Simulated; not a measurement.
# How far exchange reaches in CuF₂

CuF₂ in the monoclinic space group P2₁/c, with a = 3.320 Å, b = 4.540 Å, c = 5.343 Å and β = 121.4°. The couplings belong to the antiferromagnetic state, calculated with the PBEsol+U functional (a plane-wave cutoff of 420 eV and 4 × 6 × 6 k-points for the magnetic cell of 12 atoms), with U = 6 eV on Cu d; the moments are 0.77 μB on Cu, counted near the atoms alone. They come from small turns of the moments, whose directions were held while everything else could respond. J is defined by E = −Σ J(ij) e(i)·e(j), with unit vectors along the moments and each pair counted twice, so positive values favour parallel moments.

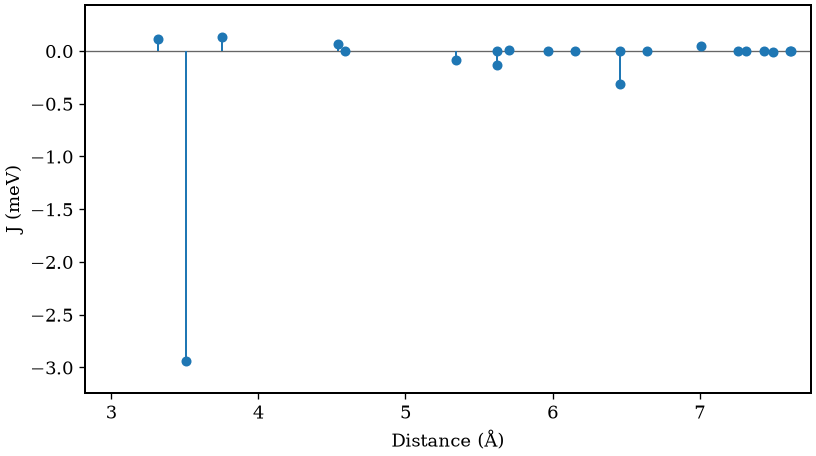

The strongest coupling, −2.94 meV, joins Cu–Cu pairs 3.51 Å apart (4 neighbours) and favours antiparallel moments. That isn't the nearest pair: at 3.32 Å the coupling is 0.12 meV. No pair farther apart than 6.46 Å has more than a tenth of the largest coupling (pairs were taken out to 9.2 Å). As a check, the couplings were set against total energies of other collinear orders: the costliest of the five lies 26.4 meV a magnetic atom above this state in self-consistent runs, and 24.8 meV by the couplings. The measured Néel temperature is about 72 K (arXiv:1106.1349); whether that order has the same pattern isn't checked here.

The larger couplings, nearest first:

| pair | distance (Å) | neighbours | J (meV) |
| --- | --- | --- | --- |
| Cu–Cu | 3.51 | 4 | −2.94 |
| Cu–Cu | 3.75 | 4 | 0.13 |
| Cu–Cu | 5.62 | 4 | −0.13 to 0.00 |
| Cu–Cu | 6.46 | 4 | −0.32 to 0.00 |

Run times and hardware (PBEsol+U, spin-polarised, CuF2, cutoff 420 eV), all on 4 threads of Arm Neoverse V2, shared host:

| run | atoms | k-mesh | runs | wall time |
| --- | --- | --- | --- | --- |
| SCF | 6 | 8×6×6 | 2 | 13 to 46 s each |
| SCF | 12 | 8×3×6 | 2 | 20 to 33 s each |
| SCF | 12 | 4×5×5 | 1 | 24 s |
| SCF, exchange couplings and bands, from a saved state | 12 | 4×6×6 | 1 | 19 min |

Each time is that of one step. Some steps read the files of earlier runs, which need not all be listed here.
